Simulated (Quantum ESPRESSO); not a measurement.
# How the atoms of BaC₂ vibrate

BaC₂ in the trigonal space group R3̄m. The arrows show how the atoms move in two of the vibrations at the zone centre; half a period later all arrows turn round. Modes computed with LDA in Quantum ESPRESSO (a plane-wave cutoff of 1007 eV and 6 × 6 × 6 k-points).

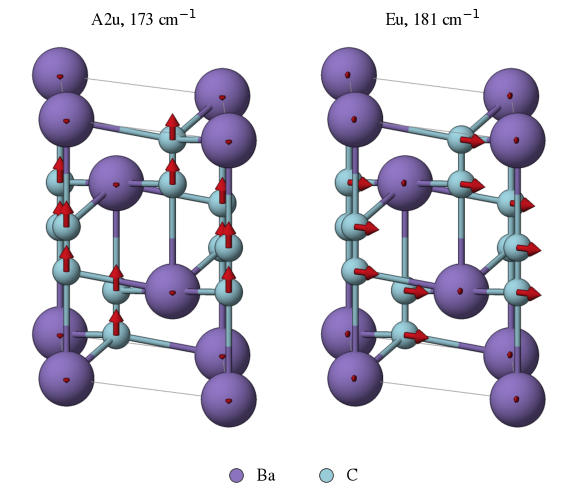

- The A2u mode at 173 cm⁻¹: C has 85 % of the kinetic energy.
- The Eu mode at 181 cm⁻¹ is twofold, so the motion can also point elsewhere; in it C has 85 % of the kinetic energy.
- The electric field that a polar vibration sets up near the zone centre splits off a longitudinal mode at a higher frequency, which isn't drawn here.

Whether BaC₂ takes this structure at room conditions isn't tested here.

Measured cost of this study's runs, whether or not they are used above (LDA, BaC2, 3 atoms, k-mesh 6×6×6, cutoff 74 Ry), on shared hosts:

| program | run | hardware | wall time |
| --- | --- | --- | --- |
| Quantum ESPRESSO's pw.x | SCF | 4 MPI ranks of Arm Neoverse V2 | 6.4 s |
| Quantum ESPRESSO's ph.x | phonons by linear response | 4 MPI ranks of Arm Neoverse V2 | 5.5 min |
| Quantum ESPRESSO's dynmat.x | zone-centre modes, IR and Raman | 1 thread of Arm Neoverse V2 | 0.51 s |

Each time is that of one step. Some steps read the files of earlier runs, which need not all be listed here.

[This study's Quantum ESPRESSO runs used a patched development version (8.0dev).]
